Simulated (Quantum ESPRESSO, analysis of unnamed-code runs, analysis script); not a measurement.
# O_i in Al2O3 (R-3c): levels at two cutoffs (Quantum ESPRESSO)

Aim: the levels and formation energies of O_i in Al2O3 (R-3c), first at a low plane-wave cutoff, which gives cheap structures, then at a higher one. The model is a cell of 80 host atoms with 1 O put in.

Main program and level: Quantum ESPRESSO 7.5; two cutoffs on one cell.

### 1. Set-up

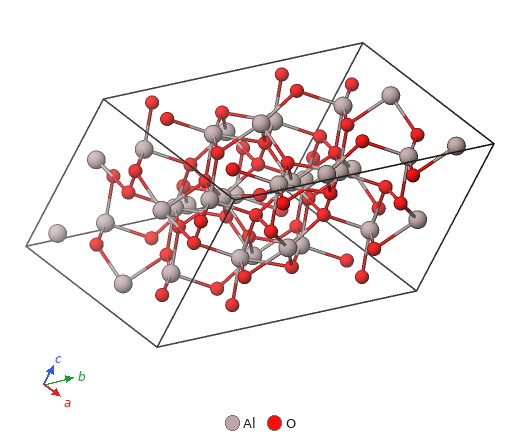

The cell as given, slightly off an axis (aluminium light grey, oxygen red). Bonds to atoms that aren't drawn are left out. Some periodic images of atoms are drawn too.

The cell holds 81 atoms: 32 Al and 49 O. Its edges and angles: a = 10.292 Å, b = 10.292 Å, c = 10.292 Å, α = 55.4°, β = 55.4°, γ = 55.4°. It derives from Al2O3 (space group R-3c). Nearest the centre at fractional (0.275, 0.255, 0.230): O81 at 0.00 Å, Al1 at 1.86 Å, O8 at 1.86 Å, O6 at 1.86 Å, O10 at 1.86 Å, Al4 at 2.02 Å, O5 at 2.13 Å, O7 at 2.13 Å.

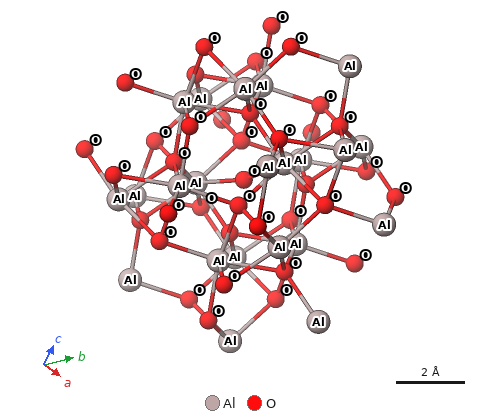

The atoms within 5 Å of the centre.

Structure file:

```xyz
81
Lattice="4.7800 2.7597 8.6863 -4.7800 2.7597 8.6863 0.0000 -5.5194 8.6863" Properties=species:S:1:pos:R:3 pbc="T T T"
Al    0.0000    0.0000    8.4414
Al    0.0000    0.0000   11.1028
Al    0.0000    0.0000    1.9266
Al    0.0000    0.0000    4.5881
O     0.9290   -1.3799    5.4289
O     1.6595    0.1146    7.6005
O    -1.6595   -0.1146    5.4289
O     0.7305    1.4945    5.4289
O    -0.7305   -1.4945    7.6005
O    -0.9290    1.3799    7.6005
Al    0.0000   -2.7597   12.7845
Al    0.0000   -2.7597   15.4459
Al    0.0000   -2.7597    6.2698
Al    0.0000   -2.7597    8.9312
O     0.9290   -4.1396    9.7721
O     1.6595   -2.6451   11.9436
O    -1.6595   -2.8743    9.7721
O     0.7305   -1.2653    9.7721
O    -0.7305   -4.2542   11.9436
O    -0.9290   -1.3799   11.9436
Al   -2.3900    1.3799   12.7845
Al   -2.3900    1.3799   15.4459
Al   -2.3900    1.3799    6.2698
Al   -2.3900    1.3799    8.9312
O    -1.4610    0.0000    9.7721
O    -0.7305    1.4945   11.9436
O    -4.0495    1.2653    9.7721
O    -1.6595    2.8743    9.7721
O    -3.1205   -0.1146   11.9436
O    -3.3190    2.7597   11.9436
Al   -2.3900   -1.3799   17.1276
Al   -2.3900   -1.3799   19.7891
Al   -2.3900   -1.3799   10.6129
Al   -2.3900   -1.3799   13.2744
O    -1.4610   -2.7597   14.1152
O    -0.7305   -1.2653   16.2868
O    -4.0495   -1.4945   14.1152
O    -1.6595    0.1146   14.1152
O    -3.1205   -2.8743   16.2868
O    -3.3190    0.0000   16.2868
Al    2.3900    1.3799   12.7845
Al    2.3900    1.3799   15.4459
Al    2.3900    1.3799    6.2698
Al    2.3900    1.3799    8.9312
O     3.3190    0.0000    9.7721
O     4.0495    1.4945   11.9436
O     0.7305    1.2653    9.7721
O     3.1205    2.8743    9.7721
O     1.6595   -0.1146   11.9436
O     1.4610    2.7597   11.9436
Al    2.3900   -1.3799   17.1276
Al    2.3900   -1.3799   19.7891
Al    2.3900   -1.3799   10.6129
Al    2.3900   -1.3799   13.2744
O     3.3190   -2.7597   14.1152
O     4.0495   -1.2653   16.2868
O     0.7305   -1.4945   14.1152
O     3.1205    0.1146   14.1152
O     1.6595   -2.8743   16.2868
O     1.4610    0.0000   16.2868
Al    0.0000    2.7597   17.1276
Al    0.0000    2.7597   19.7891
Al    0.0000    2.7597   10.6129
Al    0.0000    2.7597   13.2744
O     0.9290    1.3799   14.1152
O     1.6595    2.8743   16.2868
O    -1.6595    2.6451   14.1152
O     0.7305    4.2542   14.1152
O    -0.7305    1.2653   16.2868
O    -0.9290    4.1396   16.2868
Al    0.0000    0.0000   21.4708
Al    0.0000    0.0000   24.1322
Al    0.0000    0.0000   14.9561
Al    0.0000    0.0000   17.6175
O     0.9290   -1.3799   18.4584
O     1.6595    0.1146   20.6299
O    -1.6595   -0.1146   18.4584
O     0.7305    1.4945   18.4584
O    -0.7305   -1.4945   20.6299
O    -0.9290    1.3799   20.6299
O     0.0954    0.1946    6.5974
```

Screening for the image-charge correction: ε∞ = (3.30, 3.30, 3.26) along x, y and z, ε0 = (9.71, 9.71, 11.85) along x, y and z, from a response run on this crystal (DFPT, PBEsol, ph.x of Quantum ESPRESSO) at that run's own cell.

The cell's shortest repeat is 9.6 Å.

### 2. The charge states at 27 Ry

Each charge needs its own total energy at its own relaxed structure. The first state starts from small random displacements of the atoms near the defect, and the others from the structure of a charge already relaxed. A uniform background keeps charged cells neutral.

Method: Quantum ESPRESSO plane-wave DFT, PBEsol, GBRV 1.5 PBEsol potentials. One state in full; the table below says how the others differ.

pw.in

```
&CONTROL
  calculation = 'relax'
  prefix = 'pwscf'
  outdir = './tmp'
  pseudo_dir = './pseudo'
  tprnfor = .true.
  disk_io = 'low'
  nstep = 70
  forc_conv_thr = 0.0019
  etot_conv_thr = 0.0001
/
&SYSTEM
  ibrav = 0
  nat = 81
  ntyp = 2
  ecutwfc = 27
  ecutrho = 216
  nbnd = 200
  occupations = 'smearing'
  smearing = 'fd'
  degauss = 0.00073499
  tot_charge = -2
  nosym = .true.
/
&ELECTRONS
  conv_thr = 8d-08
  electron_maxstep = 100
  mixing_beta = 0.5
/
&IONS
  ion_dynamics = 'bfgs'
/
ATOMIC_SPECIES
Al    26.9815 al_pbesol_v1.uspp.F.UPF
O     15.9990 o_pbesol_v1.2.uspp.F.UPF
CELL_PARAMETERS angstrom
   4.7799813494    2.7597235716    8.6862846280
  -4.7799813494    2.7597235716    8.6862846280
   0.0000000000   -5.5194471434    8.6862846280
ATOMIC_POSITIONS crystal
Al     0.3194272011    0.3290178501    0.3255058548
Al     0.4260658102    0.4260658102    0.4260658102
[... 1 atom line left out ...]
Al     0.1703222722    0.1805960476    0.1763612104
O      0.2235267458    0.0234535545    0.3732039710
O      0.4776243304    0.1244211718    0.2728557243
O      0.0339536610    0.3718860426    0.2194733766
O      0.3689905847    0.2249400781    0.0311330674
O      0.1244406594    0.2748562435    0.4701049243
O      0.2768552032    0.4774358628    0.1251578646
[... 1 atom line left out ...]
Al     0.4289855308    0.4249805486    0.9293346648
[... 9 atom lines left out ...]
Al     0.4220800184    0.9238769062    0.4272678378
[... 20 atom lines left out ...]
Al     0.5765717536    0.0676149001    0.0758078303
[... 37 atom lines left out ...]
O      0.2705985988    0.2586650258    0.2269135572
K_POINTS crystal
1
0.25 0.25 0.25 1.0
```

pp_potential.in

```
&INPUTPP
  prefix = 'pwscf'
  outdir = './tmp'
  filplot = 'potential.dat'
  plot_num = 11
/
&PLOT
  nfile = 1
  filepp(1) = 'potential.dat'
  iflag = 3
  output_format = 6
  fileout = 'potential.cube'
/
```

Command:

```console
OMP_NUM_THREADS=1 mpirun -n 4 pw.x -in pw.in > pw.out
OMP_NUM_THREADS=1 mpirun -n 4 pp.x -in pp_potential.in > pp_potential.out
```

The log of the run:

```text
[shortened: banners, details of potentials and solvers, and blank lines are left out]
     one sub-group per band group will be used
     scalapack distributed-memory algorithm (size of sub-group:  2*  2 procs)
     bravais-lattice index     =            0
     lattice parameter (alat)  =      19.4482  a.u.
     unit-cell volume          =    4639.5269 (a.u.)^3
     number of atoms/cell      =           81
     number of atomic types    =            2
     number of electrons       =       392.00
     number of Kohn-Sham states=          200
     kinetic-energy cutoff     =      27.0000  Ry
     charge density cutoff     =     216.0000  Ry
     scf convergence threshold =      8.0E-08
     mixing beta               =       0.5000
     number of iterations used =            8  plain     mixing
     energy convergence thresh.=      1.0E-04
     force convergence thresh. =      1.9E-03
     Exchange-correlation= SLA  PW   PSX  PSC
                           (   1   4  10   8   0   0   0)
[...]
total energy              =   -1800.20813928 Ry
     estimated scf accuracy    <          4.9E-09 Ry
     iteration #  6     ecut=    27.00 Ry     beta= 0.50
[...]
k = 0.0000 0.0000 0.2962 ( 10941 PWs)   bands (ev):
   -11.5797 -11.0602 -10.6360 -10.6248 -10.5676 -10.5339 -10.5078 -10.4371
[...]
the Fermi energy is     9.4640 ev
!    total energy              =   -1800.20813928 Ry
     estimated scf accuracy    <          1.9E-10 Ry
[...]
convergence has been achieved in   6 iterations
     Forces acting on atoms (cartesian axes, Ry/au):
     atom    1 type  1   force =     0.00003956    0.00019238   -0.00057760
[...]
Total force =     0.004779     Total SCF correction =     0.000034
[...]
bfgs converged in  40 scf cycles and  39 bfgs steps
[...]
End of BFGS Geometry Optimization
     Final energy             =   -1800.2081392829 Ry
[...]
ATOMIC_POSITIONS (crystal)
Al               0.3258330426        0.3146083623        0.3017019469
[...]
JOB DONE.
```

Wall time 31 min (4 MPI ranks of Arm Neoverse V1, shared host); peak memory 1.5 GiB.

The runs, on 4 MPI ranks of Arm Neoverse V1, shared host:

```csv
charge,moment held (μB),k-points,occupations,outcome,force calls,largest force component (eV/Å),time
−2,no spin,"one point at (¼, ¼, ¼)",fixed,not converged,-,-,6.9 min
−2,no spin,"one point at (¼, ¼, ¼)",0.01 eV wide,converged,40,0.028,31 min
0,no spin,"one point at (¼, ¼, ¼)",fixed,converged,21,0.027,17 min
−1,1,"one point at (¼, ¼, ¼)",fixed,converged,13,0.028,24 min
+1,1,"one point at (¼, ¼, ¼)",fixed,converged,12,0.030,21 min
```

### 3. The charge states at 40 Ry

Each charge needs its own total energy at its own relaxed structure. These runs start from structures relaxed at a lower cutoff in the same cell. A uniform background keeps charged cells neutral.

Method: Quantum ESPRESSO plane-wave DFT, PBEsol, GBRV 1.5 PBEsol potentials. One state in full; the table below says how the others differ.

pw.in

```
&CONTROL
  calculation = 'relax'
  prefix = 'pwscf'
  outdir = './tmp'
  pseudo_dir = './pseudo'
  tprnfor = .true.
  disk_io = 'low'
  nstep = 70
  forc_conv_thr = 0.00097
  etot_conv_thr = 0.0001
/
&SYSTEM
  ibrav = 0
  nat = 81
  ntyp = 2
  ecutwfc = 40
  ecutrho = 324
  nbnd = 200
  occupations = 'smearing'
  smearing = 'fd'
  degauss = 0.00073499
  tot_charge = -2
  nosym = .true.
/
&ELECTRONS
  conv_thr = 8d-08
  electron_maxstep = 100
  mixing_beta = 0.5
/
&IONS
  ion_dynamics = 'bfgs'
/
ATOMIC_SPECIES
Al    26.9815 al_pbesol_v1.uspp.F.UPF
O     15.9990 o_pbesol_v1.2.uspp.F.UPF
CELL_PARAMETERS angstrom
   4.7799813494    2.7597235716    8.6862846280
  -4.7799813494    2.7597235716    8.6862846280
   0.0000000000   -5.5194471434    8.6862846280
ATOMIC_POSITIONS crystal
Al     0.3258330426    0.3146083623    0.3017019469
Al     0.4219991289    0.4241777078    0.4229478046
[... 1 atom line left out ...]
Al     0.1931051443    0.1828332066    0.1725498392
O      0.2219451696    0.0224688871    0.3818365922
O      0.4901378948    0.1015855381    0.3099562998
O      0.0212250520    0.3823261568    0.2235859266
O      0.4006580242    0.1219843748   -0.0050116732
O      0.1240256754    0.2797047163    0.4694939076
O      0.2666164085    0.5107584521    0.1216907654
[... 1 atom line left out ...]
Al     0.4175409426    0.4331990530    0.9398261893
[... 10 atom lines left out ...]
Al     0.0708823915    0.5831207273    0.0784840009
[... 19 atom lines left out ...]
Al     0.5534993142    0.0807379484    0.0705540414
[... 37 atom lines left out ...]
O      0.3459144430    0.2579626686    0.1321042030
K_POINTS crystal
1
0.25 0.25 0.25 1.0
```

pp_potential.in is that of step 2.

The log of the run:

```text
[shortened: banners, details of potentials and solvers, and blank lines are left out]
[banner, memory and clock lines left out]
     one sub-group per band group will be used
     bravais-lattice index     =            0
     lattice parameter (alat)  =      19.4482  a.u.
     unit-cell volume          =    4639.5269 (a.u.)^3
     number of atoms/cell      =           81
     number of atomic types    =            2
     number of electrons       =       392.00
     number of Kohn-Sham states=          200
     kinetic-energy cutoff     =      40.0000  Ry
     charge density cutoff     =     324.0000  Ry
     scf convergence threshold =      8.0E-08
     mixing beta               =       0.5000
     number of iterations used =            8  plain     mixing
     energy convergence thresh.=      1.0E-04
     force convergence thresh. =      9.7E-04
     Exchange-correlation= SLA  PW   PSX  PSC
                           (   1   4  10   8   0   0   0)
[...]
energy             new  =   -1801.5512573819 Ry
     new trust radius        =       0.0028455847 bohr
[...]
ATOMIC_POSITIONS (crystal)
Al               0.3258416936        0.3145935846        0.3016756521
[...]
Self-consistent Calculation
[...]
k = 0.0000 0.0000 0.2962 ( 19818 PWs)   bands (ev):
   -11.5345 -11.0124 -10.5852 -10.5757 -10.5164 -10.4830 -10.4560 -10.3860
[...]
the Fermi energy is     9.4743 ev
!    total energy              =   -1801.55143328 Ry
[...]
convergence has been achieved in   6 iterations
     Forces acting on atoms (cartesian axes, Ry/au):
     atom    1 type  1   force =     0.00045432    0.00014246   -0.00060281
[...]
Total force =     0.004081     Total SCF correction =     0.000023
[...]
bfgs converged in   3 scf cycles and   2 bfgs steps
[...]
End of BFGS Geometry Optimization
     Final energy             =   -1801.5514332787 Ry
[...]
ATOMIC_POSITIONS (crystal)
Al               0.3258639972        0.3145418276        0.3016346114
```

It took 3.7 min on 4 MPI ranks; peak memory 1.9 GiB; 15 min of CPU time.

The runs, on 4 MPI ranks of Arm Neoverse V1, shared host:

```csv
charge,moment held (μB),k-points,occupations,outcome,force calls,largest force component (eV/Å),time
−2,no spin,"one point at (¼, ¼, ¼)",0.01 eV wide,converged,3,0.024,3.7 min
0,no spin,"one point at (¼, ¼, ¼)",fixed,converged,4,0.015,4.8 min
−1,1,"one point at (¼, ¼, ¼)",fixed,converged,5,0.020,12 min
+1,1,"one point at (¼, ¼, ¼)",fixed,converged,4,0.012,11 min
```

### 4. Corrections

A charged cell interacts with its periodic copies and the background. The energy of a point charge, screened by the host's static dielectric constant, removes the leading part. The potential at far atoms (Gaussian weight of 0.7 Å), less the host's and less the model's, gives a shift, which enters times the charge. Each cutoff has its own host run, band edges and elemental references.

The cutoff of 27 Ry, by state, in eV:

```csv
charge,moment (μB),"energy over the host, electrons at the valence top",point-charge term,shift at far sites,its spread,correction
−2,0,-426.820,0.908,0.227,0.216,0.455
0,0,-432.550,0.000,0.113,0.054,0.000
−1,1,-429.226,0.227,0.165,0.077,0.062
+1,1,-433.209,0.227,0.065,0.087,0.292
```

The cutoff of 40 Ry, by state, in eV:

```csv
charge,moment (μB),"energy over the host, electrons at the valence top",point-charge term,shift at far sites,its spread,correction
−2,0,-427.176,0.908,0.227,0.217,0.454
0,0,-432.920,0.000,0.115,0.055,0.000
−1,1,-429.603,0.227,0.163,0.077,0.064
+1,1,-433.565,0.227,0.066,0.088,0.293
```

### 5. Side by side

Gap and levels in eV, each from its own valence top; in brackets without the correction:

```csv
cutoff,gap,(+1/0),(0/−1),(−1/−2)
27 Ry,5.941,0.367 (0.659),3.386 (3.324),2.799 (2.406)
40 Ry,5.988,0.352 (0.645),3.381 (3.317),2.817 (2.427)
```

Formation energies in eV, Fermi level at the valence top, the exchanged atoms taken from or given to their elements:

```csv
charge,27 Ry,40 Ry,difference
+1,3.141,3.178,0.037
0,3.507,3.530,0.023
−1,6.893,6.911,0.018
−2,9.692,9.728,0.036
```

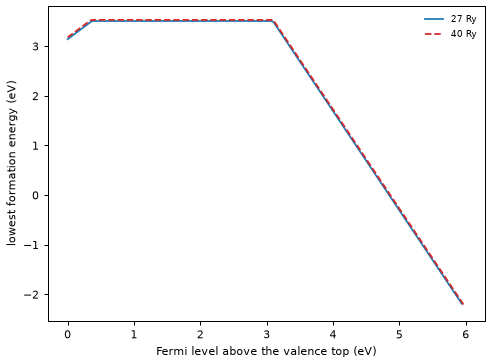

Lowest formation energy against the Fermi level, by cutoff.

### 6. Results

- difference in the gap: 0.047 eV
- largest difference in a level: 0.018 eV
- largest difference in a formation energy: 0.037 eV

In words: The corrected levels differ by at most 0.018 eV, at (−1/−2), the gaps by 0.047 eV and the formation energies by 0.037 eV. The cutoff of 27 Ry gives (+1/0) at 0.37 and (0/−2) at 3.09 eV above the valence top, in a gap of 5.94 eV (charges −2 to +1 were run). The cutoff of 40 Ry gives (+1/0) at 0.35 and (0/−2) at 3.10 eV above the valence top, in a gap of 5.99 eV (charges −2 to +1 were run). From the first structures the second relaxations gained at most 0.003 eV. The remarks that follow take the numbers of the cutoff of 40 Ry. The step into charge −1 lies higher than the step out of it, so by these energies that charge is never the lowest (negative-U order). The largest move off an ideal site is 1.0 Å at charge −1 and 1.2 Å at +1; each charge was relaxed from one start, so a lower structure may have been missed. The added atom ends up to 1.1 Å from its starting site, where the model charge stands; other sites weren't tried, so a charge may sit in a place that isn't its lowest. The potential shift scatters over the far sites; times the charge that is up to 0.43 eV, a measure of how far the corrections hold. Under O-rich conditions the lowest formation energy of the charges run is negative for Fermi levels from 4.87 to 5.99 eV. The elemental reference is the O2 molecule, taken at 0 K, with no correction of the binding and no zero-point energy. Core time for the states listed: 6.7 h with the cutoff of 27 Ry, the first from displaced ideal sites and the others chained to it, 2.1 h with the cutoff of 40 Ry from relaxed ones, on shared hosts. Two cutoffs alone don't show that the higher one is converged. Limits: one k-point off the zone centre stands for the whole zone; PBEsol makes the gap too small and tends to spread out bound carriers.

[Logs are printed without paths, hosts, clocks, repeated set-up lines and the standing remarks that a program may print on its own settings, such as how far it seeks lower states.]

[Hosts, paths, dates, database ids (printed as entryN), source tags and the programs' standing remarks are cut or masked in the printed files.]

[Where a table of states has a column of steps, it counts the stored structures, which are thinned; the runs took as many ionic steps or more.]

[For some hosts the program warned that the k-mesh of the response run may be too coarse for force constants and the static dielectric constant; such warnings are not shown here.]
